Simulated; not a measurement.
# Angle-resolved view of monolayer Ti5S8, part 3 of 3

Wanted: the bands by layer, the work function or ionisation potential, and valence spectra of monolayer Ti5S8.

DFT, LDA, plane-wave PAW, default files, scalar-relativistic.

So far, work function, upper face (eV): step 3 (relaxing the atoms) 5.72.

## 4. Layer-resolved bands, DOS and potential (continued)

Shapes are the site's partial DOS without matrix elements, which overweights lines from ligand s bands. Emission peaks, by row:

```tsv
line	energy (eV)	height (%)
S K-beta	-3	100
S K-beta, E along x	-4.1	97.56
S K-beta, E along x	-3.35	97.12
S K-beta, E along y	-4.1	97.39
S K-beta, E along y	-3.35	98.45
S K-beta, E along z	-2.65	121.1
S L2,3	-12.35	100
S L2,3	-2.55	5.742
Ti L-alpha	-12.35	14.25
Ti L-alpha	-4.1	81.83
Ti L-alpha	-3.05	100
Ti L-alpha	-0.25	86.41
```

Recipe: projected DOS times atomic cross section and asymmetry factor (linear light, 0° from the polarisation), occupied states only, Fermi edge at 300 K, a Lorentzian width of 0.1 eV growing by 0.03 eV per eV of binding energy, and a resolution of 0.15 eV. Each atom is damped by exp[−depth/(λ cos θ)], θ = 0° from the normal, λ from the universal curve. Curves are cut 10 eV under the photon energy, above any shell that the free atom's threshold puts out of reach, or at the lower edge of the window: 11.2 eV at 21.2 eV, 17.1 eV at 150 eV, 17.1 eV at 900 eV, 17.1 eV at 1486.7 eV and 17.1 eV at 8047.8 eV. A star in tables and legends marks shells that hold the states left over by the projection (1.1 % of the filled ones), a stand-in for orbitals that the files don't project on. Matrix elements of the solid and inelastic losses aren't modelled, nor non-dipole terms, which matter above 3 keV.

How the area divides among the shells (%):

```tsv
shell	21.2 eV	150 eV	900 eV	1486.7 eV	8047.8 eV
S 3s	0.0	18.9	50.6	63.3	88.0
S 3p	72.8	44.5	39.6	29.8	5.9
Ti 4s	0.2	0.7	2.2	3.0	5.7
Ti 3d	26.9	35.8	7.2	3.7	0.2
```

Regions along c: top from 14.0 to 20.1 Å, middle from 9.8 to 14.0 Å, bottom from 3.6 to 9.8 Å.

States with weight above 0.08 nearest the zero at X of the zone, within the window kept, -7.3 to 1.9 eV (levels that the program groups as degenerate share a row):

```tsv
E (eV)	weight, total	weight, top	weight, middle	weight, bottom
-0.08	1.00	0.18	0.57	0.25
0.16	1.00	0.10	0.46	0.44
0.66	1.00	0.38	0.32	0.29
0.78	1.00	0.52	0.24	0.25
0.96	1.00	0.75	0.14	0.11
1.00	1.00	0.48	0.22	0.30
1.18	1.00	0.33	0.21	0.46
1.27	1.00	0.26	0.17	0.57
1.66	1.00	0.16	0.45	0.39
1.67	1.00	0.13	0.67	0.21
```

States with weight above 0.08 nearest the zero at Γ of the zone, within the window kept, -7.3 to 1.9 eV (levels that the program groups as degenerate share a row):

```tsv
E (eV)	weight, total	weight, top	weight, middle	weight, bottom
-0.44	1.00	0.59	0.24	0.17
-0.41	1.00	0.44	0.41	0.15
-0.37	1.00	0.35	0.47	0.18
0.08	1.00	0.09	0.29	0.62
0.11	1.00	0.10	0.30	0.60
0.25	1.00	0.32	0.33	0.35
0.39	1.00	0.63	0.11	0.26
0.41	1.00	0.77	0.10	0.12
0.73	1.00	0.21	0.31	0.48
0.93	1.00	0.35	0.37	0.28
```

States with weight above 0.08 nearest the zero at Y of the zone, within the window kept, -7.3 to 1.9 eV (levels that the program groups as degenerate share a row):

```tsv
E (eV)	weight, total	weight, top	weight, middle	weight, bottom
-0.93	1.00	0.09	0.50	0.41
-0.03	1.00	0.69	0.16	0.15
0.02	1.00	0.15	0.16	0.69
0.06	1.00	0.64	0.16	0.20
0.39	1.00	0.14	0.50	0.36
0.82	1.00	0.24	0.34	0.42
0.95	1.00	0.50	0.35	0.14
1.08	1.00	0.21	0.48	0.31
1.34	1.00	0.16	0.14	0.70
1.39	1.00	0.24	0.23	0.53
```

States with weight above 0.08 nearest the zero at S of the zone, within the window kept, -7.3 to 1.9 eV (levels that the program groups as degenerate share a row):

```tsv
E (eV)	weight, total	weight, top	weight, middle	weight, bottom
-1.72	1.00	0.42	0.29	0.29
-0.99	1.00	0.07	0.35	0.58
-0.97	1.00	0.21	0.31	0.48
-0.42	1.00	0.76	0.15	0.08
-0.38	1.00	0.59	0.15	0.26
1.08	1.00	0.06	0.62	0.32
1.22	1.00	0.13	0.55	0.32
1.66	1.00	0.05	0.22	0.73
1.70	1.00	0.62	0.23	0.14
1.72	1.00	0.56	0.03	0.41
```

The largest force component on a free atom is 0.142 eV/Å. The relaxation held a dispersion term that this run leaves out, so the two needn't agree; the term doesn't enter the levels. At the Fermi level the DOS is 7.05 states/eV a cell, and on the broadened curves Ti 3d holds 76 % of the total there.

## 5. Maps in the surface zone

Analysers record intensity over the zone at fixed energy, so the same weights are taken on a square grid of wave vectors.

File input.yaml:

```yaml
crystal:
  lattice:
    - [3.2825820947, 0.0, 0.0]
    - [0.0, 5.7014607004, 0.0]
    - [0.0, 0.0, 23.7520917417]
  atoms:
    - { symbol: S, position: [0.0, 0.0542318405, 0.678782464] }
    - { symbol: S, position: [0.5, 0.5525782774, 0.676692788] }
    - { symbol: Ti, position: [0.5, 0.2140258585, 0.6188512414] }
    - { symbol: Ti, position: [0.0, 0.7261731114, 0.6188835794] }
    - { symbol: S, position: [0.5, 0.8829227152, 0.5560581841] }
    - { symbol: S, position: [0.0, 0.391534547, 0.5556434948] }
    - { symbol: Ti, position: [0.5, 0.2136142594, 0.4924851603] }
    - { symbol: S, position: [0.0, 0.0220308699, 0.4419408483] }
    - { symbol: S, position: [0.5, 0.5579295833, 0.4433188736] }
    - { symbol: Ti, position: [0.0, 0.3704975459, 0.3834893202] }
    - { symbol: Ti, position: [0.5, 0.8701314456, 0.3788891512] }
    - { symbol: S, position: [0.5, 0.2105471232, 0.3227646759] }
    - { symbol: S, position: [0.0, 0.7019190797, 0.3203257138] }
kpoints:
  mp_grid: { grid: [12, 8, 1] }
scf:
  occupations: { method: fermi_dirac, width: 0.05 }
  n_extra_bands: 13
hamiltonian:
  xc: lda
  pseudopotentials: { kind: paw }
output:
  forces: true
  write_potential: true
  volumetric_format: []
  eigenstates:
    kpoints:
      - [0.4049418, -0.0335464, 0.0]
      - [0.45453, -0.0335464, 0.0]
      - [-0.4958818, -0.0335464, 0.0]
      - [-0.4462937, -0.0335464, 0.0]
      - [-0.3967055, -0.0335464, 0.0]
      - [-0.3471173, -0.0335464, 0.0]
      # [... 161 more points ...]
      - [-0.0495882, 0.0, 0.0]
      - [0.0, 0.0, 0.0]
    e_range: [-3.0, 1.5]
    unfold:
      supercell_matrix: [[1, 0, 0], [0, 1, 0], [0, 0, 1]]
      layers:
        axis: 3
        edges: [0.151919, 0.413329, 0.413429, 0.58737, 0.58747, 0.847188]
efield:
  axis: 3
  dipole_correction: true
```

Launch:

```bash
$ dft run input.yaml --threads 2 --pin off --max-ram 6144MiB --backend cpu --events-out ev --progress --plain --runs-dir out
```

Numbers of over 12 decimals in the logs are rounded to 6 here.

The program printed:

```text
[...]
Crystal: 13 atoms, lattice volume = 444.533 Å³
Basis set: ecut = 420 eV, 8663 PW (Γ)
Bands: 67, of which v1, the nominal top of the filled ones, is band 54 counted from 1 (53 counted from 0)
Symmetry: 2 space group operations
[...]
k-points: 35 of 96 (time reversal used)
[...]
SCF iter   1: F=—  HF=-19226.889754 eV  |F-HF|=—  |Δ(HF+E_count)|=         —  Δρ=6.95e-3  dr2=6.32e-1  ethr=1.77e-3  p=0.006 e·Å  D=2.55e-3 V/Å  ΔV_dip=-0.06 eV  dr2_dipole=7.22e-2  V_vac-E_F(+/−)=5.91/5.98 eV  ⟨swp⟩=7.4  Hψ=10398  notcnv=0  defer=7
[...]
SCF iter   8: F=-19226.831935 eV  HF=-19226.831935 eV  |F-HF|=1.48e-8  |Δ(HF+E_count)|=   1.09e-7  Δρ=1.22e-6  dr2=1.73e-8  ethr=9.26e-11  p=0.011 e·Å  D=4.34e-3 V/Å  ΔV_dip=-0.10 eV  dr2_dipole=4.12e-9  V_vac-E_F(+/−)=5.73/5.83 eV  ⟨swp⟩=18.0  Hψ=19256  notcnv=0
SCF 1 converged in 8 iterations: F = -19226.831935 eV  dr2 = 1.73e-8
[...]
SCF converged after 8 iterations
Free energy (F): -19226.831935 eV
[...]
Internal energy: -19226.775409 eV  (E = F + TS)
E sigma→0 (E₀):  -19226.803672 eV
Entropy (-TS):   -0.056526 eV (-4.348 meV/atom)
Fermi energy:    2.006919 eV
Dipole field:    D = 0.004278 V/Å  (p = 0.010508 e·Å, saw-weighted, corrected)
Work function:   Φ+ = 5.7267 eV   Φ− = 5.8283 eV
[...]
--- Forces (eV/Å), atoms counted from 1 ---
  atom   1  S      0.00000000    -0.00483092     0.12663586
  atom   2  S      0.00000000     0.00601801     0.14238652
  atom   3  Ti     0.00000000    -0.01325654     0.13071197
  atom   4  Ti     0.00000000     0.00266461     0.10908373
  atom   5  S      0.00000000     0.00974907     0.04910891
  atom   6  S      0.00000000    -0.01237739     0.03007127
  atom   7  Ti     0.00000000     0.02253541     0.01613167
  atom   8  S      0.00000000    -0.01330493    -0.05408753
  atom   9  S      0.00000000     0.01256894    -0.03346513
  atom  10  Ti     0.00000000    -0.01152297    -0.12800212
  atom  11  Ti     0.00000000    -0.00939534    -0.12095343
  atom  12  S      0.00000000     0.00968898    -0.12543078
  atom  13  S      0.00000000     0.00145960    -0.14214298
  max |Σ_I F_I| component: 4.80e-5 eV/Å
--- Band table (eV; the first three rows and the last of 35) ---
  k-point 0: bands = [... 50 lower, 1.0549, 1.5644, 1.5957, 1.6368, 2.0896, 2.1128, 2.2542, 2.3979, ... 9 higher]
  k-point 1: bands = [... 50 lower, 1.0169, 1.0975, 1.3324, 1.6171, 2.2124, 2.2505, 2.3098, 2.5073, ... 9 higher]
  k-point 2: bands = [... 50 lower, 0.7692, 0.9234, 1.0071, 1.7002, 2.1780, 2.2702, 2.3085, 2.7884, ... 9 higher]
  k-point 34: bands = [... 50 lower, 0.1510, 0.2907, 1.0181, 1.0352, 1.5870, 1.6268, 3.0919, 3.2250, ... 9 higher]
```

Elapsed: 7.8 min, on 2 threads of Arm Neoverse V1, shared host; peak memory 2.4 GiB.

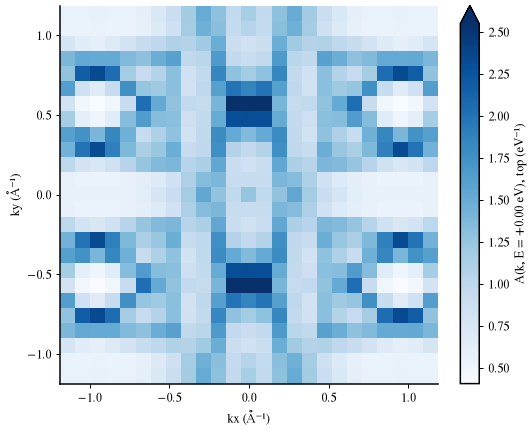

A(k, E = +0.00 eV), top over kx and ky. Zero: Fermi level; centre [0, 0, 0]; axes [1, 0, 0], [0, 1, 0].

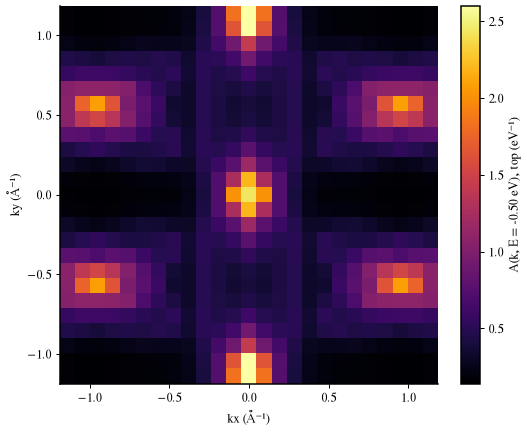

A(k, E = -0.50 eV), top over kx and ky. Zero: Fermi level; centre [0, 0, 0]; axes [1, 0, 0], [0, 1, 0].

Levels are drawn here with a half width of 0.15 eV, so heights of A(k,E) don't compare between steps with other widths.

In the map at +0.00 eV the intensity peaks 0.57 Å⁻¹ from the map's centre (the map runs past the first zone), and 68 % of the points pass 30 % of that peak; the grid step of 0.09 Å⁻¹ is coarse against sharp contours.

## 6. Results

```yaml
work_function: 5.73 eV (other face 5.83 eV)
ti_3d_centre_of_the_filled_part_above_minus_10_ev_from_the_plotted_curve_middle: -3.03 eV
```

**Reading.** The Fermi level of monolayer Ti5S8 lies 5.73 eV (other face 5.83 eV) below the vacuum. At 21.2 eV the valence spectrum has its highest listed peaks within 10.8 eV at 0.2 eV (Ti 3d), 3.0 eV (S 3p), 4.2 eV (S 3p) and 6.0 eV (S 3p). At 1486.7 eV the valence spectrum has its highest listed peaks within 13 eV at 2.5 eV (S 3p), 3.1 eV (S 3p), 4.2 eV (S 3p), 4.8 eV (S 3p) and 12.2 eV (S 3s). The shell named is the one with most of the intensity, cross sections included, not always the one with most states there. In the main run, from 1486.7 eV towards hard X-rays the S 3s share grows by 25 points, as its cross section falls more slowly with photon energy than those of the shells it gains on. The run has no spin polarisation and ends without a clear gap; magnetic or distorted states weren't searched for. The structure comes from a computed Materials Project entry, not from a measurement.

[Logs are printed without paths, hosts, clocks, repeated set-up lines and the standing remarks that a program may print on its own settings, such as how far it seeks lower states.]

[Hosts, paths, dates, database ids (printed as entryN), source tags and the programs' standing remarks are cut or masked in the printed files.]

[Maps of the electrostatic potential energy from the program leave out the sawtooth potential of an applied field or a dipole correction, so their vacuum need not be flat; work functions include it.]
